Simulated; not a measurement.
# A breaking trace: apex to apex contact, between Ag (111) faces with pyramids, part 6 of 7

Aim: conductance and force as the electrodes are drawn apart.

The experiment to be reproduced. At 4.2 K the conductance histogram of silver contacts is dominated by one sharp peak at 1 G0 (Thijssen et al., Phys. Rev. Lett. (2006), arXiv:cond-mat/0509376).

DFT PBE, plane waves, PAW; relaxation of a junction, electrodes held but for their tips (the session's first sound run).

So far, conductance of the junction (G₀): step 3 (transmission between the leads, displacement 0 Å) 0.965; step 7 (displacement 0.6 Å) 0.940; step 9 (displacement 0.9 Å) 0.842; step 11 (displacement 1.2 Å) 0.553; step 13 (displacement 1.5 Å) 0.325.

**14. Relaxation of the scattering region, displacement 1.9 Å**

This step: DFT PBE, plane waves, PAW; relaxation of a junction, electrodes held but for their tips.

The electrodes are moved to a displacement of 1.9 Å, starting from the last relaxed geometry, with the added length put in thirds behind each tip atom and into one gap between the tips; the free atoms then relax.

The cell differs from the one that the last finished run ended in (c 25.370 → 25.770 Å).

The input, input.yaml:

```yaml
crystal:
  lattice:
    - [8.8034794258, 0.0, 0.0]
    - [4.4017397129, 7.6240368244, 0.0]
    - [0.0, 0.0, 25.7696358756]
  atoms:
    - { symbol: Ag, position: [0.722222222, 0.722222222, 0.0] }
    - { symbol: Ag, position: [0.722222222, 0.055555556, 0.0] }
    - { symbol: Ag, position: [0.722222222, 0.388888889, 0.0] }
    - { symbol: Ag, position: [0.055555556, 0.722222222, 0.0] }
    - { symbol: Ag, position: [0.055555556, 0.055555556, 0.0] }
    - { symbol: Ag, position: [0.055555556, 0.388888889, 0.0] }
    - { symbol: Ag, position: [0.388888889, 0.722222222, 0.0] }
    - { symbol: Ag, position: [0.388888889, 0.055555556, 0.0] }
    - { symbol: Ag, position: [0.388888889, 0.388888889, 0.0] }
    - { symbol: Ag, position: [0.833333333, 0.833333333, 0.092977783] }
    - { symbol: Ag, position: [0.833333333, 0.166666667, 0.092977783] }
    - { symbol: Ag, position: [0.833333333, 0.5, 0.092977783] }
    - { symbol: Ag, position: [0.166666667, 0.833333333, 0.092977783] }
    - { symbol: Ag, position: [0.166666667, 0.166666667, 0.092977783] }
    - { symbol: Ag, position: [0.166666667, 0.5, 0.092977783] }
    - { symbol: Ag, position: [0.5, 0.833333333, 0.092977783] }
    - { symbol: Ag, position: [0.5, 0.166666667, 0.092977783] }
    - { symbol: Ag, position: [0.5, 0.5, 0.092977783] }
    - { symbol: Ag, position: [0.944444444, 0.944444444, 0.185955566] }
    - { symbol: Ag, position: [0.944444444, 0.277777778, 0.185955566] }
    - { symbol: Ag, position: [0.944444444, 0.611111111, 0.185955566] }
    - { symbol: Ag, position: [0.277777778, 0.944444444, 0.185955566] }
    - { symbol: Ag, position: [0.277777778, 0.277777778, 0.185955566] }
    - { symbol: Ag, position: [0.277777778, 0.611111111, 0.185955566] }
    - { symbol: Ag, position: [0.611111111, 0.944444444, 0.185955566] }
    - { symbol: Ag, position: [0.611111111, 0.277777778, 0.185955566] }
    - { symbol: Ag, position: [0.611111111, 0.611111111, 0.185955566] }
    - { symbol: Ag, position: [0.390054444, 0.390054444, 0.274089358] }
    - { symbol: Ag, position: [0.719891113, 0.390054444, 0.274089358] }
    - { symbol: Ag, position: [0.390054444, 0.719891113, 0.274089358] }
    - { symbol: Ag, position: [0.5, 0.5, 0.365740669] }
    - { symbol: Ag, position: [0.5, 0.5, 0.541281548] }
    - { symbol: Ag, position: [0.609945556, 0.609945556, 0.632932859] }
    - { symbol: Ag, position: [0.280108887, 0.609945556, 0.632932859] }
    - { symbol: Ag, position: [0.609945556, 0.280108887, 0.632932859] }
    - { symbol: Ag, position: [0.388888889, 0.388888889, 0.721066651] }
    - { symbol: Ag, position: [0.388888889, 0.722222222, 0.721066651] }
    - { symbol: Ag, position: [0.388888889, 0.055555556, 0.721066651] }
    - { symbol: Ag, position: [0.722222222, 0.388888889, 0.721066651] }
    - { symbol: Ag, position: [0.722222222, 0.722222222, 0.721066651] }
    - { symbol: Ag, position: [0.722222222, 0.055555556, 0.721066651] }
    - { symbol: Ag, position: [0.055555556, 0.388888889, 0.721066651] }
    - { symbol: Ag, position: [0.055555556, 0.722222222, 0.721066651] }
    - { symbol: Ag, position: [0.055555556, 0.055555556, 0.721066651] }
    - { symbol: Ag, position: [0.5, 0.5, 0.814044434] }
    - { symbol: Ag, position: [0.5, 0.833333333, 0.814044434] }
    - { symbol: Ag, position: [0.5, 0.166666667, 0.814044434] }
    - { symbol: Ag, position: [0.833333333, 0.5, 0.814044434] }
    - { symbol: Ag, position: [0.833333333, 0.833333333, 0.814044434] }
    - { symbol: Ag, position: [0.833333333, 0.166666667, 0.814044434] }
    - { symbol: Ag, position: [0.166666667, 0.5, 0.814044434] }
    - { symbol: Ag, position: [0.166666667, 0.833333333, 0.814044434] }
    - { symbol: Ag, position: [0.166666667, 0.166666667, 0.814044434] }
    - { symbol: Ag, position: [0.611111111, 0.611111111, 0.907022217] }
    - { symbol: Ag, position: [0.611111111, 0.944444444, 0.907022217] }
    - { symbol: Ag, position: [0.611111111, 0.277777778, 0.907022217] }
    - { symbol: Ag, position: [0.944444444, 0.611111111, 0.907022217] }
    - { symbol: Ag, position: [0.944444444, 0.944444444, 0.907022217] }
    - { symbol: Ag, position: [0.944444444, 0.277777778, 0.907022217] }
    - { symbol: Ag, position: [0.277777778, 0.611111111, 0.907022217] }
    - { symbol: Ag, position: [0.277777778, 0.944444444, 0.907022217] }
    - { symbol: Ag, position: [0.277777778, 0.277777778, 0.907022217] }
kpoints:
  mp_grid: { grid: [2, 2, 1] }
scf:
  occupations: { method: fermi_dirac, width: 0.1 }
hamiltonian:
  xc: pbe
relax:
  constraints:
    - { sites: [0, 1, 2, 3, 4, 5, 6, 7, 8, 9, 10, 11, 12, 13, 14, 15, 16, 17, 18, 19, 20, 21, 22, 23, 24, 25, 26, 35, 36, 37, 38, 39, 40, 41, 42, 43, 44, 45, 46, 47, 48, 49, 50, 51, 52, 53, 54, 55, 56, 57, 58, 59, 60, 61] }
  f_tol: 0.05
  max_steps: 45
```

Run with:

```sh
$ dft run input.yaml --threads 16 --pin off --max-ram 61440MiB --backend cuda --events-out ev --progress --plain --runs-dir out --max-vram 78GiB
```

Numbers of over 12 decimals in the logs are rounded to 6 here.

Log:

```text
[...]
Crystal: 62 atoms, lattice volume = 1729.608 Å³
Basis set: ecut = 420 eV, 33765 PW (Γ), exchange–correlation on 120×120×360 points (8 copies of the dense FFT grid, shifted against one another)
Bands: 707, of which v1, the nominal top of the filled ones, is band 589 counted from 1 (588 counted from 0)
Symmetry: 12 space group operations
[...]
k-points: 2 of 4
[...]
- { symbol: Ag, position: [0.722222, 0.388889, 0.0] }
    - { symbol: Ag, position: [0.055556, 0.722222, 0.0] }
    - { symbol: Ag, position: [0.055556, 0.055556, 0.0] }
    - { symbol: Ag, position: [0.055556, 0.388889, 0.0] }
    - { symbol: Ag, position: [0.388889, 0.722222, 0.0] }
    - { symbol: Ag, position: [0.388889, 0.055556, 0.0] }
[...]
- { symbol: Ag, position: [0.944444, 0.277778, 0.907022] }
    - { symbol: Ag, position: [0.277777778, 0.611111, 0.907022] }
    - { symbol: Ag, position: [0.277778, 0.944444, 0.907022] }
    - { symbol: Ag, position: [0.277777778, 0.277778, 0.907022] }
[key lines of the parts left out:]
SCF converged after 7 iterations
```

The job ended after 2.8 s (1 × NVIDIA GB200 with 16 threads of Arm Neoverse V2, shared host; peak memory 1.6 GiB).

The largest force component on a free atom ends at 0.014 eV/Å, under the limit of 0.05. The apex atoms end 4.82 Å apart.

**15. Transmission between the leads, displacement 1.9 Å**

This step: DFT PBE, plane waves, PAW; transmission of a junction between electrodes.

The transmission is computed for this geometry in the same way.

The input, input.yaml:

```yaml
crystal:
  lattice:
    - [8.8034794258, 0.0, 0.0]
    - [4.4017397129, 7.6240368244, 0.0]
    - [0.0, 0.0, 25.7696358756]
  atoms:
    - { symbol: Ag, position: [0.722222222, 0.722222222, 0.0] }
    - { symbol: Ag, position: [0.722222222, 0.055555556, 0.0] }
    - { symbol: Ag, position: [0.722222222, 0.388888889, 0.0] }
    - { symbol: Ag, position: [0.055555556, 0.722222222, 0.0] }
    - { symbol: Ag, position: [0.0555555557, 0.0555555557, 0.0] }
    - { symbol: Ag, position: [0.0555555557, 0.3888888887, 0.0] }
    - { symbol: Ag, position: [0.388888889, 0.722222222, 0.0] }
    - { symbol: Ag, position: [0.3888888887, 0.0555555557, 0.0] }
    - { symbol: Ag, position: [0.388888889, 0.388888889, 0.0] }
    - { symbol: Ag, position: [0.8333333333, 0.8333333333, 0.092977783] }
    - { symbol: Ag, position: [0.833333333, 0.166666667, 0.092977783] }
    - { symbol: Ag, position: [0.833333333, 0.5, 0.092977783] }
    - { symbol: Ag, position: [0.166666667, 0.833333333, 0.092977783] }
    - { symbol: Ag, position: [0.1666666667, 0.1666666667, 0.092977783] }
    - { symbol: Ag, position: [0.166666667, 0.5, 0.092977783] }
    - { symbol: Ag, position: [0.5, 0.833333333, 0.092977783] }
    - { symbol: Ag, position: [0.5, 0.166666667, 0.092977783] }
    - { symbol: Ag, position: [0.5, 0.5, 0.092977783] }
    - { symbol: Ag, position: [0.9444444443, 0.9444444443, 0.185955566] }
    - { symbol: Ag, position: [0.944444444, 0.277777778, 0.185955566] }
    - { symbol: Ag, position: [0.9444444443, 0.6111111113, 0.185955566] }
    - { symbol: Ag, position: [0.277777778, 0.944444444, 0.185955566] }
    - { symbol: Ag, position: [0.277777778, 0.277777778, 0.185955566] }
    - { symbol: Ag, position: [0.277777778, 0.611111111, 0.185955566] }
    - { symbol: Ag, position: [0.6111111113, 0.9444444443, 0.185955566] }
    - { symbol: Ag, position: [0.611111111, 0.277777778, 0.185955566] }
    - { symbol: Ag, position: [0.611111111, 0.611111111, 0.185955566] }
    - { symbol: Ag, position: [0.3900651831, 0.3900651831, 0.2738290415] }
    - { symbol: Ag, position: [0.7198696338, 0.3900651831, 0.2738290415] }
    - { symbol: Ag, position: [0.3900651831, 0.7198696338, 0.2738290415] }
    - { symbol: Ag, position: [0.5, 0.5, 0.3599495366] }
    - { symbol: Ag, position: [0.5, 0.5, 0.5470726804] }
    - { symbol: Ag, position: [0.6099348169, 0.6099348169, 0.6331931755] }
    - { symbol: Ag, position: [0.2801303662, 0.6099348169, 0.6331931755] }
    - { symbol: Ag, position: [0.6099348169, 0.2801303662, 0.6331931755] }
    - { symbol: Ag, position: [0.388888889, 0.388888889, 0.721066651] }
    - { symbol: Ag, position: [0.388888889, 0.722222222, 0.721066651] }
    - { symbol: Ag, position: [0.3888888887, 0.0555555557, 0.721066651] }
    - { symbol: Ag, position: [0.722222222, 0.388888889, 0.721066651] }
    - { symbol: Ag, position: [0.722222222, 0.722222222, 0.721066651] }
    - { symbol: Ag, position: [0.722222222, 0.055555556, 0.721066651] }
    - { symbol: Ag, position: [0.0555555557, 0.3888888887, 0.721066651] }
    - { symbol: Ag, position: [0.055555556, 0.722222222, 0.721066651] }
    - { symbol: Ag, position: [0.0555555557, 0.0555555557, 0.721066651] }
    - { symbol: Ag, position: [0.5, 0.5, 0.814044434] }
    - { symbol: Ag, position: [0.5, 0.833333333, 0.814044434] }
    - { symbol: Ag, position: [0.5, 0.166666667, 0.814044434] }
    - { symbol: Ag, position: [0.833333333, 0.5, 0.814044434] }
    - { symbol: Ag, position: [0.8333333333, 0.8333333333, 0.814044434] }
    - { symbol: Ag, position: [0.833333333, 0.166666667, 0.814044434] }
    - { symbol: Ag, position: [0.166666667, 0.5, 0.814044434] }
    - { symbol: Ag, position: [0.166666667, 0.833333333, 0.814044434] }
    - { symbol: Ag, position: [0.1666666667, 0.1666666667, 0.814044434] }
    - { symbol: Ag, position: [0.611111111, 0.611111111, 0.907022217] }
    - { symbol: Ag, position: [0.6111111113, 0.9444444443, 0.907022217] }
    - { symbol: Ag, position: [0.611111111, 0.277777778, 0.907022217] }
    - { symbol: Ag, position: [0.9444444443, 0.6111111113, 0.907022217] }
    - { symbol: Ag, position: [0.9444444443, 0.9444444443, 0.907022217] }
    - { symbol: Ag, position: [0.944444444, 0.277777778, 0.907022217] }
    - { symbol: Ag, position: [0.277777778, 0.611111111, 0.907022217] }
    - { symbol: Ag, position: [0.277777778, 0.944444444, 0.907022217] }
    - { symbol: Ag, position: [0.277777778, 0.277777778, 0.907022217] }
kpoints:
  mp_grid: { grid: [4, 4, 1] }
scf:
  occupations: { method: fermi_dirac, width: 0.1 }
hamiltonian:
  xc: pbe
output:
  transmission:
    leads: [[53, 0]]
    e_range: [-0.42, 0.42]
    de: 0.035
    kmesh: [4, 4]
  write_potential: true
  write_density: true
  volumetric_format: npy
```

Log:

```text
[...]
Crystal: 62 atoms, lattice volume = 1729.608 Å³
Basis set: ecut = 420 eV, 33765 PW (Γ)
Bands: 707, of which v1, the nominal top of the filled ones, is band 589 counted from 1 (588 counted from 0)
Symmetry: 12 space group operations
[...]
k-points: 4 of 16
[...]
transmission: 128 of 128 steps passed
[...]
SCF converged after 8 iterations
[...]
--- Transmission ---
  basis      : 583 plane waves across, 32 finite elements along
  points     : 4, standing for a mesh of 4 x 4
  on the GPU : 4 of these points
[...]
filled         : 19.3 meV over the level at which it is neutral
    channels       : 7.687500e0 a spin
[...]
junction   : crystal 0 to crystal 0, -0.50 to 22.87 Å
    transmission   : 1.644426e-1 a spin
[...]
resistance     : 5.1407e-2 Ω µm² beyond half of each lead's own
```

It took 41 s on 1 × NVIDIA GB200 with 16 threads; peak memory 6 GiB.

Table of transmission, one spin by energy, zero at the Fermi level:

```tsv
energy (eV)	transmission, one spin
-0.420	0.0899
-0.350	0.107
-0.280	0.136
-0.245	0.141
-0.210	0.140
-0.175	0.124
-0.105	0.138
-0.035	0.156
0.000	0.164
0.035	0.174
0.105	0.193
0.175	0.210
0.210	0.217
0.280	0.133
0.350	0.136
0.420	0.144
```

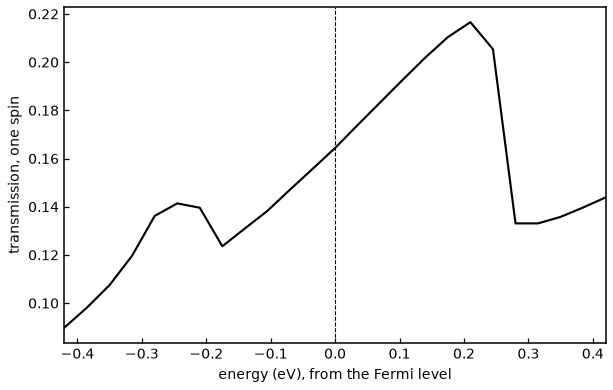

Transmission, one spin against energy.

The conductance is 0.165 G₀. The conductance is 0.51 times that of the last run that gave one. The lead's Hamiltonian steps by 25.8 meV, which the program calls too much for a lead. The largest term of the program's error estimate is 85 %, from band edges of the leads and from resonances.

**16. Relaxation of the scattering region, displacement 2.4 Å**

This step: DFT PBE, plane waves, PAW; relaxation of a junction, electrodes held but for their tips.

The electrodes are moved to a displacement of 2.4 Å, starting from the last relaxed geometry, with the added length put in thirds behind each tip atom and into one gap between the tips; the free atoms then relax.

The cell differs from the one that the last finished run ended in (c 25.770 → 26.270 Å).

The input, input.yaml:

```yaml
crystal:
  lattice:
    - [8.8034794258, 0.0, 0.0]
    - [4.4017397129, 7.6240368244, 0.0]
    - [0.0, 0.0, 26.2696358756]
  atoms:
    - { symbol: Ag, position: [0.722222222, 0.722222222, 0.0] }
    - { symbol: Ag, position: [0.722222222, 0.055555556, 0.0] }
    - { symbol: Ag, position: [0.722222222, 0.388888889, 0.0] }
    - { symbol: Ag, position: [0.055555556, 0.722222222, 0.0] }
    - { symbol: Ag, position: [0.055555556, 0.055555556, 0.0] }
    - { symbol: Ag, position: [0.055555556, 0.388888889, 0.0] }
    - { symbol: Ag, position: [0.388888889, 0.722222222, 0.0] }
    - { symbol: Ag, position: [0.388888889, 0.055555556, 0.0] }
    - { symbol: Ag, position: [0.388888889, 0.388888889, 0.0] }
    - { symbol: Ag, position: [0.833333333, 0.833333333, 0.091208101] }
    - { symbol: Ag, position: [0.833333333, 0.166666667, 0.091208101] }
    - { symbol: Ag, position: [0.833333333, 0.5, 0.091208101] }
    - { symbol: Ag, position: [0.166666667, 0.833333333, 0.091208101] }
    - { symbol: Ag, position: [0.166666667, 0.166666667, 0.091208101] }
    - { symbol: Ag, position: [0.166666667, 0.5, 0.091208101] }
    - { symbol: Ag, position: [0.5, 0.833333333, 0.091208101] }
    - { symbol: Ag, position: [0.5, 0.166666667, 0.091208101] }
    - { symbol: Ag, position: [0.5, 0.5, 0.091208101] }
    - { symbol: Ag, position: [0.944444444, 0.944444444, 0.182416203] }
    - { symbol: Ag, position: [0.944444444, 0.277777778, 0.182416203] }
    - { symbol: Ag, position: [0.944444444, 0.611111111, 0.182416203] }
    - { symbol: Ag, position: [0.277777778, 0.944444444, 0.182416203] }
    - { symbol: Ag, position: [0.277777778, 0.277777778, 0.182416203] }
    - { symbol: Ag, position: [0.277777778, 0.611111111, 0.182416203] }
    - { symbol: Ag, position: [0.611111111, 0.944444444, 0.182416203] }
    - { symbol: Ag, position: [0.611111111, 0.277777778, 0.182416203] }
    - { symbol: Ag, position: [0.611111111, 0.611111111, 0.182416203] }
    - { symbol: Ag, position: [0.390065183, 0.390065183, 0.268617149] }
    - { symbol: Ag, position: [0.719869634, 0.390065183, 0.268617149] }
    - { symbol: Ag, position: [0.390065183, 0.719869634, 0.268617149] }
    - { symbol: Ag, position: [0.5, 0.5, 0.35944294] }
    - { symbol: Ag, position: [0.5, 0.5, 0.549348958] }
    - { symbol: Ag, position: [0.609934817, 0.609934817, 0.64017475] }
    - { symbol: Ag, position: [0.280130366, 0.609934817, 0.64017475] }
    - { symbol: Ag, position: [0.609934817, 0.280130366, 0.64017475] }
    - { symbol: Ag, position: [0.388888889, 0.388888889, 0.726375696] }
    - { symbol: Ag, position: [0.388888889, 0.722222222, 0.726375696] }
    - { symbol: Ag, position: [0.388888889, 0.055555556, 0.726375696] }
    - { symbol: Ag, position: [0.722222222, 0.388888889, 0.726375696] }
    - { symbol: Ag, position: [0.722222222, 0.722222222, 0.726375696] }
    - { symbol: Ag, position: [0.722222222, 0.055555556, 0.726375696] }
    - { symbol: Ag, position: [0.055555556, 0.388888889, 0.726375696] }
    - { symbol: Ag, position: [0.055555556, 0.722222222, 0.726375696] }
    - { symbol: Ag, position: [0.055555556, 0.055555556, 0.726375696] }
    - { symbol: Ag, position: [0.5, 0.5, 0.817583797] }
    - { symbol: Ag, position: [0.5, 0.833333333, 0.817583797] }
    - { symbol: Ag, position: [0.5, 0.166666667, 0.817583797] }
    - { symbol: Ag, position: [0.833333333, 0.5, 0.817583797] }
    - { symbol: Ag, position: [0.833333333, 0.833333333, 0.817583797] }
    - { symbol: Ag, position: [0.833333333, 0.166666667, 0.817583797] }
    - { symbol: Ag, position: [0.166666667, 0.5, 0.817583797] }
    - { symbol: Ag, position: [0.166666667, 0.833333333, 0.817583797] }
    - { symbol: Ag, position: [0.166666667, 0.166666667, 0.817583797] }
    - { symbol: Ag, position: [0.611111111, 0.611111111, 0.908791899] }
    - { symbol: Ag, position: [0.611111111, 0.944444444, 0.908791899] }
    - { symbol: Ag, position: [0.611111111, 0.277777778, 0.908791899] }
    - { symbol: Ag, position: [0.944444444, 0.611111111, 0.908791899] }
    - { symbol: Ag, position: [0.944444444, 0.944444444, 0.908791899] }
    - { symbol: Ag, position: [0.944444444, 0.277777778, 0.908791899] }
    - { symbol: Ag, position: [0.277777778, 0.611111111, 0.908791899] }
    - { symbol: Ag, position: [0.277777778, 0.944444444, 0.908791899] }
    - { symbol: Ag, position: [0.277777778, 0.277777778, 0.908791899] }
kpoints:
  mp_grid: { grid: [2, 2, 1] }
scf:
  occupations: { method: fermi_dirac, width: 0.1 }
hamiltonian:
  xc: pbe
relax:
  constraints:
    - { sites: [0, 1, 2, 3, 4, 5, 6, 7, 8, 9, 10, 11, 12, 13, 14, 15, 16, 17, 18, 19, 20, 21, 22, 23, 24, 25, 26, 35, 36, 37, 38, 39, 40, 41, 42, 43, 44, 45, 46, 47, 48, 49, 50, 51, 52, 53, 54, 55, 56, 57, 58, 59, 60, 61] }
  f_tol: 0.05
  max_steps: 45
```

Log:

```text
[...]
Crystal: 62 atoms, lattice volume = 1763.167 Å³
Basis set: ecut = 420 eV, 34485 PW (Γ), exchange–correlation on 120×120×360 points (8 copies of the dense FFT grid, shifted against one another)
Bands: 707, of which v1, the nominal top of the filled ones, is band 589 counted from 1 (588 counted from 0)
Symmetry: 12 space group operations
[...]
k-points: 2 of 4
[...]
- { symbol: Ag, position: [0.388889, 0.055556, -1.612903371569604e-10] }
    - { symbol: Ag, position: [0.388888889, 0.388889, -1.612903371569604e-10] }
    - { symbol: Ag, position: [0.833333, 0.833333, 0.091208] }
    - { symbol: Ag, position: [0.833333, 0.166666667, 0.091208] }
    - { symbol: Ag, position: [0.833333, 0.500000, 0.091208] }
[...]
- { symbol: Ag, position: [0.944444, 0.277778, 0.908792] }
    - { symbol: Ag, position: [0.277777778, 0.611111, 0.908792] }
    - { symbol: Ag, position: [0.277778, 0.944444, 0.908792] }
    - { symbol: Ag, position: [0.277777778, 0.277778, 0.908792] }
[key lines of the parts left out:]
SCF converged after 6 iterations
```

Wall time 3.4 s (1 × NVIDIA GB200 with 16 threads); peak memory 1.6 GiB.

The largest force component on a free atom ends at 0.005 eV/Å, under the limit of 0.05. The apex atoms end 5.36 Å apart.

**17. Side by side**

Times are for 1 × NVIDIA GB200 with 16 threads of Arm Neoverse V2, shared host. The series side by side:

```tsv
no.	displacement (Å)	energy at zero smearing less the lowest (eV)	time	memory (GiB)
1	0	0	3.2 s	1.5
2	0.3	0.1115	2.5 s	1.6
3	0.6	0.2829	3.2 s	1.6
4	0.9	0.4780	4 s	1.5
5	1.2	0.6051	4.2 s	1.5
6	1.5	0.6699	3 s	1.5
7	1.9	0.7113	2.8 s	1.6
8	2.4	0.7299	3.4 s	1.6
```

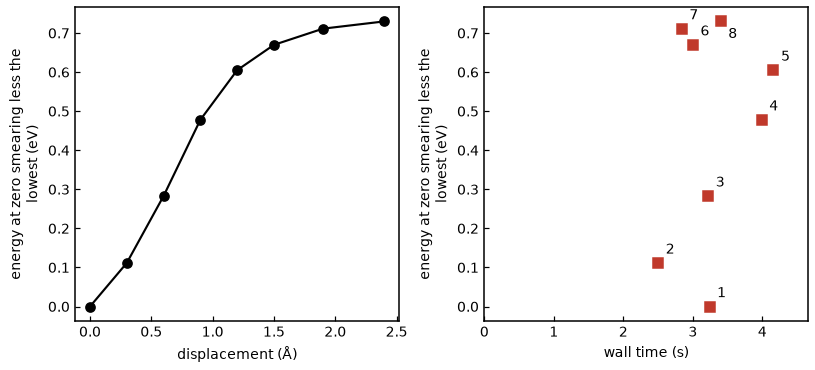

The series as plots; the last panel sets the first result against cost, with the runs numbered as in the table.

[end of part 6 of 7]

[Logs are printed without paths, hosts, clocks, repeated set-up lines and the standing remarks that a program may print on its own settings, such as how far it seeks lower states.]

[Hosts, paths, dates, database ids (printed as entryN), source tags and the programs' standing remarks are cut or masked in the printed files.]
